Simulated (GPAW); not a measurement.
Computed O K edges (GPAW, LDA, excited-electron core hole (neutral cell), supercells with 7.0 to 7.7 Å between holes, Gaussian full width 0.9 eV up to 4 eV, rising linearly to 3.5 eV at 25 eV, without spin-orbit coupling) of these absorbers are given in random order:
A. BaBiO3 (Pm-3m): 2 Bi at 2.21 Å (linear, site symmetry 4/mmm)
B. Bi2TeO2 (C2): 4 Bi at 2.34 Å (tetrahedral, site symmetry 2)

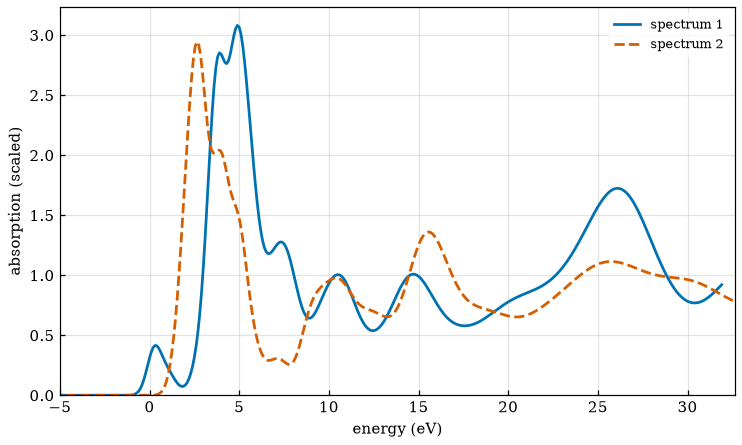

Energy from 523.8 eV of photon energy (total-energy differences, less 8.8 eV, the free-atom term for the hole's spin); mean of 1 over the first 20 eV. In the free atom LDA prices this hole about 4 eV below PBE, which is itself good to a few eV.

Which spectrum belongs to which crystal?

Spectrum 1 is A (rising edge 526.6 eV, maxima 0.3 eV (0.41), 3.9 eV (2.85) and 4.9 eV (3.08) above its zero). Spectrum 2 is B (rising edge 525.2 eV, maxima 1.3 eV (2.95) and 14.2 eV (1.36) above its zero). After the best relative shift (up to 4 eV allowed) the shapes differ by 37 % r.m.s. (of the curve's own r.m.s. level). Between 0 and 20 eV on the axis shown, they part most near 2.6 eV, where Bi2TeO2 (C2) is higher by 2.5. The rising edges span 1.3 eV, lowest for Bi2TeO2 (C2). The lower edge belongs to the site with more neighbours (4 against 2).

 Lifetime broadening is put in by hand, and intensities beyond about 20 eV depend on it. Meshes are coarse enough for small ripples in Bi2TeO2 (C2). An odd electron count makes a spin-paired run metallic (right for a metal, not for a magnetic or distorted insulator) in BaBiO3 (Pm-3m). No gap over 0.35 eV is found on the unit cell's mesh (right for a metal, a fault of the functional for a small-gap or correlated insulator) in BaBiO3 (Pm-3m) and Bi2TeO2 (C2). The structures are entries of the Materials Project (computed), used as given.

Wall times in the study that this comes from, which may hold more runs than are used here (GPAW, LDA, cutoff 500 eV), all on 4 MPI ranks of Arm Neoverse V2, shared host:

| run | formula | atoms | k-mesh | spectrum's k-mesh | empty bands | core hole | wall time |
| --- | --- | --- | --- | --- | --- | --- | --- |
| SCF | Bi2TeO2 | 5 | 7×7×4 | – | – | – | 30 s |
| SCF | Bi2TeO2 | 20 | 3×2×2 | – | – | – | 77 s |
| core-level spectrum | Bi2TeO2 | 20 | 3×2×2 | 3×3×3 | 243 | XCH | 9.6 min |
| SCF | BaBiO3 | 5 | 6×6×6 | – | – | – | 13 s |
| SCF | BaBiO3 | 20 | 4×4×4 | – | – | – | 2.1 min |
| core-level spectrum | BaBiO3 | 20 | 4×4×4 | 5×5×5 | 209 | XCH | 12 min |
| SCF | BaBiO3 | 20 | 3×3×3 | – | – | – | 49 s |

[Hosts, paths, dates, database ids (printed as entryN), source tags and the programs' standing remarks are cut or masked in the printed files.]
